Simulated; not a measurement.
**Single-point calculation, with input and output: C₂H₅BrOSi**

C₂H₅BrOSi, multiplicity 9, computed with UKS BHLYP/x2c-TZVPPall.

Some settings of this run were made unusual or wrong on purpose. The geometry comes from this level: PBE0-D4/def2-TZVP.

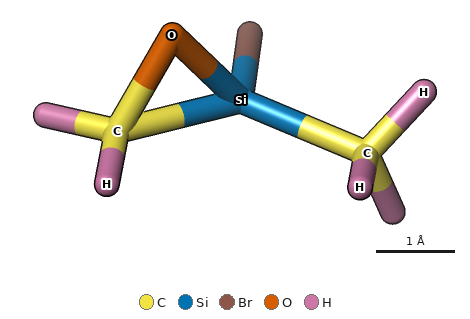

*The structure (stick view, seen at a tilt).*

Bond lengths as drawn: Br–Si 2.21 Å, C–H 1.09 Å, C–O 1.49 Å, C–Si 1.80 to 1.84 Å and O–Si 1.65 Å.

Input:
```yaml
crystal:
  periodic: [false, false, false]
  atoms:
    - {symbol: C, position_ang: [0.244856, -1.206642, 1.020897]}
    - {symbol: Si, position_ang: [0.429680, 0.244025, -0.101772]}
    - {symbol: Br, position_ang: [2.555435, 0.583990, -0.583374]}
    - {symbol: C, position_ang: [-0.840835, 0.981669, -1.136607]}
    - {symbol: O, position_ang: [-0.475267, 1.590565, 0.177253]}
    - {symbol: H, position_ang: [0.672931, -2.103015, 0.568817]}
    - {symbol: H, position_ang: [0.765161, -1.018084, 1.962655]}
    - {symbol: H, position_ang: [-0.813343, -1.376031, 1.228225]}
    - {symbol: H, position_ang: [-1.869482, 0.627389, -1.157210]}
    - {symbol: H, position_ang: [-0.586035, 1.624937, -1.975787]}
basis:
  gaussian: {orbitals: x2c-TZVPPall}
magnetization: {spin_polarized: true, initial_magnetization: 8}
hamiltonian: {xc: {name: BHLYP}}
scf: {lower_state_search: off}
output: {forces: true}
```

Command:
```bash
dft run in.yaml --threads 4 --pin off --events-out ev --progress --plain --max-ram 10444MiB
```

Log:
```
Functional definition: BHLYP
  name "BHLYP"
  cite "Becke, J. Chem. Phys. 98, 1372 (1993) doi:10.1063/1.464304"
  cite "Becke, Phys. Rev. A 38, 3098 (1988) doi:10.1103/PhysRevA.38.3098"
  cite "Lee, Yang & Parr, Phys. Rev. B 37, 785 (1988) doi:10.1103/PhysRevB.37.785"
  parameter a = 0.5
  exchange = (1 - a)*b88_x + a*exact_x
  correlation = lyp_c
these checks for a lower state are left out or cut short: stability, starts, cluster_reference, orbital_swaps, neighbouring_geometries, increment
1684 factors; their error is unknown
mean field evaluation 1: about -82966.7164 eV, gradient 5.7e1 eV
mean field evaluation 2: about -82832.8939 eV, gradient 1.6e2 eV
mean field evaluation 4: about -82988.6360 eV, gradient 1.5e1 eV
mean field evaluation 8: about -82990.1061 eV, gradient 5.5e-1 eV
mean field evaluation 16: about -82990.7073 eV, gradient 5.2e-2 eV
mean field evaluation 32: about -82990.7097 eV, gradient 2.5e-4 eV
mean field -82990.70965632 eV, -3049.8523267465 hartree, gradient 8.1e-6 eV, S^2 20.019636; 0 other end points of the search recorded, 0 dependent functions left out
the calculation of the forces begins
reference -82990.70985108 eV, -3049.8523339035 hartree; 41, 33 occupied and 212, 220 virtual orbitals, 1684 factors
Total energy: -82990.70985108 eV, -3049.8523339035 hartree
Relativity: scalar
Atom 0 at     0.244856    -1.206642     1.020897 Å, force    -0.585726    -6.528840     5.113636 eV/Å
Atom 1 at     0.429680     0.244025    -0.101772 Å, force     1.110996    -3.942003     0.591787 eV/Å
Atom 2 at     2.555435     0.583990    -0.583374 Å, force     7.093856     0.813760    -1.574806 eV/Å
Atom 3 at    -0.840835     0.981669    -1.136607 Å, force    -6.616727     0.206749    -9.598474 eV/Å
Atom 4 at    -0.475267     1.590565     0.177253 Å, force    -2.037121     7.766309     7.148187 eV/Å
Atom 5 at     0.672931    -2.103015     0.568817 Å, force     0.256967    -0.019271    -0.967828 eV/Å
Atom 6 at     0.765161    -1.018084     1.962655 Å, force     0.540892     0.856621     0.426247 eV/Å
Atom 7 at    -0.813343    -1.376031     1.228225 Å, force    -0.151507     0.844610    -0.757017 eV/Å
Atom 8 at    -1.869482     0.627389    -1.157210 Å, force     0.208730    -0.038004    -0.051054 eV/Å
Atom 9 at    -0.586035     1.624937    -1.975787 Å, force     0.179641     0.040069    -0.330677 eV/Å
Dipole moment:     0.267595     0.188033    -0.154520 e Å
Checks for a lower state left out: stability, starts, cluster_reference, orbital_swaps, neighbouring_geometries, increment
```

What the run reported:

- outcome: converged
- total energy: −82990.7099 eV
- ⟨S²⟩: 20.020
- largest force (length of the vector): 11.660 eV/Å
- dipole moment: 1.74 D
- hardware: 4 threads of Arm Neoverse V1, 23 GiB of memory available, shared host
- wall time: 12 s (CPU time 45 s)
- peak memory: 1 GiB

What went wrong:

This input holds a deliberate fault: spin. The run converged all the same; its numbers are those of the faulty input and shouldn't be used.
